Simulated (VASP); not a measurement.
# TiS₂: electron bands, by element

TiS₂, trigonal, space group P3̄m1 (No. 164), with a = 3.412 Å and c = 5.695 Å. Calculated in VASP with the r²SCAN functional (a plane-wave cutoff of 350 eV and 9 × 9 × 4 k-points). The size of the dots shows how much of each state lies on each element, as shares of the weight projected on atoms.

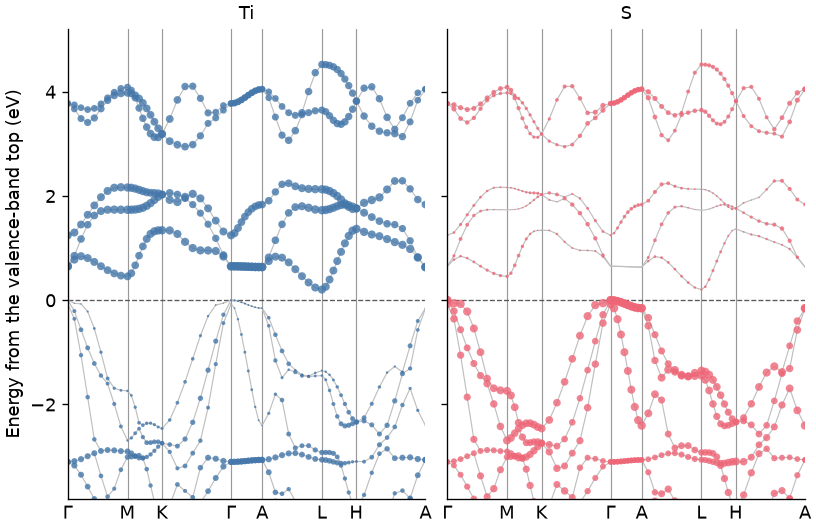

At the valence-band top, at Γ, 96 % of the weight lies on S and 4 % on Ti. At the conduction-band bottom, at L, 92 % of the weight lies on Ti and 8 % on S. On the lines shown, the highest filled state is at Γ, the lowest empty one at L. The gap between them is 0.20 eV and indirect; the smallest vertical gap is 0.65 eV, at Γ.

Measured cost: 56 s on 4 MPI ranks of Intel Xeon Platinum 8259CL at 2.50GHz (Skylake/Cascade Lake), shared host (VASP, SCF and bands, r2SCAN, TiS2, 3 atoms, k-mesh 9×9×4, cutoff 350 eV).
